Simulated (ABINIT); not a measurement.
ZrO2 (Fm-3m), treated twice.

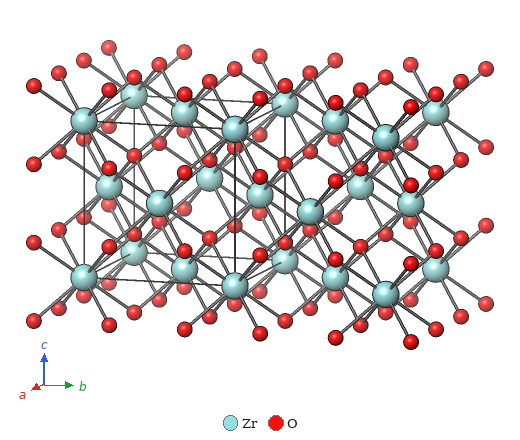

The structure (zirconium light teal, oxygen red). 1×2×1 conventional cells are drawn. Some periodic images of atoms are drawn too.

The database entry behind the starting cell differs from later determinations by our own check (about 0.5 % short), so it need not match the best structure at ambient conditions.

Symmetry: Fm-3m, No. 225, cubic system. Conventional cell: a = 5.070 Å, b = 5.070 Å, c = 5.070 Å, α = 90.00°, β = 90.00°, γ = 90.00°. Nearest to Zr lie 8 O at 2.20 Å. Nearest to O lie 4 Zr at 2.20 Å. Farther neighbours and most contacts between anions are not listed.

```
Zr O
1.0
     0.00000    2.53500    2.53500
     2.53500    0.00000    2.53500
     2.53500    2.53500    0.00000
Zr O
1 2
Direct
  0.00000 0.00000 0.00000
  0.25000 0.25000 0.25000
  0.75000 0.75000 0.75000
```

The cell and positions come from the Crystallography Open Database and are kept as given unless a step says otherwise. This is not the form that ZrO2 usually takes at ambient conditions.

The first (ABINIT, one-shot SEX on PBE, norm-conserving files, 4×4×4 mesh, 46 bands, screening to 122.5 eV, static) moved the gap on the mesh from 3.40 eV to 2.74 eV.

What gap does the second give (ABINIT, one-shot COHSEX on PBE, norm-conserving files, 4×4×4 mesh, 46 bands, screening to 122.5 eV, static)?

5.34 eV, that is +2.60 eV from the first. The static limit lacks the factor Z and usually overshoots.

In the one-shot COHSEX run levels were corrected at 2 k points alone, so a gap called «on the mesh» is the least over those, and an edge elsewhere would be missed.

The 4×4×4 mesh is coarse for this cell, which bears on the long-range parts of exchange and screening.

Measured cost of this study's runs, whether or not they are used above (ABINIT, PBE, ZrO2, 3 atoms, k-mesh 4×4×4, cutoff 36 Ha), all on 1 thread of Arm Neoverse V2, shared host:

| run | bands | screening cutoff | frequencies | wall time |
| --- | --- | --- | --- | --- |
| states at fixed density | 50 | – | – | 15 s |
| screening | 46 | 4.5 Ha | plasmon pole | 15 s |
| one-shot SEX self-energy | 46 | 4.5 Ha | – | 2.7 s |
| one-shot COHSEX self-energy | 46 | 4.5 Ha | – | 2.7 s |

Each time is that of one step. Some steps read the files of earlier runs, which need not all be listed here.

[Paths, hosts, dates, memory and timing lines, banners, echoed tables and standing remarks are left out of the program output.]

[Logs are printed without paths, hosts, clocks, repeated set-up lines and the standing remarks that a program may print on its own settings, such as how far it seeks lower states.]

[Runs of the session that timed out or met a known fault of the program may be left out.]

[Hosts, paths, dates, database ids (printed as entryN), source tags and the programs' standing remarks are cut or masked in the printed files.]

[G0W0 gaps are taken among the corrected bands and points alone; a level outside them can change the order at an edge.]

[Where the unnamed code stands beside ABINIT at settings called matched, ABINIT's density can come from a denser mesh and the files from another edition; pairs whose starting gaps differed by over 0.03 eV were left out, so agreement reads better than it is.]
